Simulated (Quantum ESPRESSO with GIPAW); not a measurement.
# SiO₂: what parts the ¹⁷O shieldings of O(2) and O(1)

SiO₂ in the orthorhombic space group Fddd. GIPAW with PBEsol, as programmed for Quantum ESPRESSO, gave the shielding tensors, after the atoms had been relaxed in the given cell. The method adds up four parts: the currents of the core electrons, of the valence electrons as smooth waves, and two corrections for what these waves miss close to the nucleus, one diamagnetic and one paramagnetic.

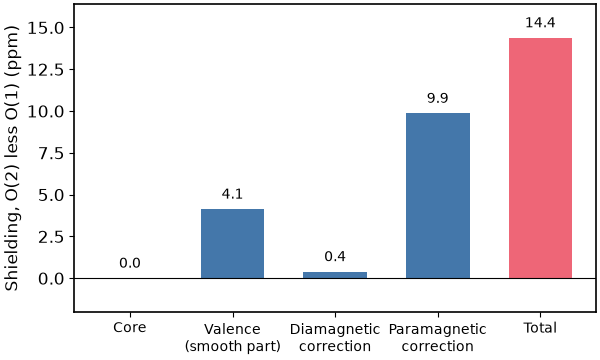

| site | neighbours | core | valence | diamagnetic corr. | paramagnetic corr. | shielding (ppm) |
| --- | --- | --- | --- | --- | --- | --- |
| O(1) | the bridge Si–O–Si (angle 135°) | 270.5 | 57.5 | 18.4 | −145.4 | 201.0 |
| O(2) | the bridge Si–O–Si (angle 180°) | 270.5 | 61.6 | 18.8 | −135.5 | 215.4 |

O(2) is shielded by 14.4 ppm more than O(1). Most of this, 9.9 ppm, comes from the paramagnetic correction. The core part is that of the free atom and so the same on both. Paramagnetic currents need empty states that the field can mix in, so they answer to bonding far more than diamagnetic ones do. This is not the usual form of SiO₂, which has the space group P3₁21.

Unless a measurement is named, the values are calculated.

Measured cost of this study's runs, whether or not they are used above (PBEsol, SiO2, 12 atoms, k-mesh 4×4×4, cutoff 55 Ry), all on 4 MPI ranks of Arm Neoverse V1, shared host:

| program | run | wall time |
| --- | --- | --- |
| Quantum ESPRESSO's pw.x | SCF | 3.8 min |
| Quantum ESPRESSO's gipaw.x | NMR shieldings | 21 min |

Each time is that of one step. Some steps read the files of earlier runs, which need not all be listed here.

[This study's Quantum ESPRESSO runs used a patched development version (8.0dev).]
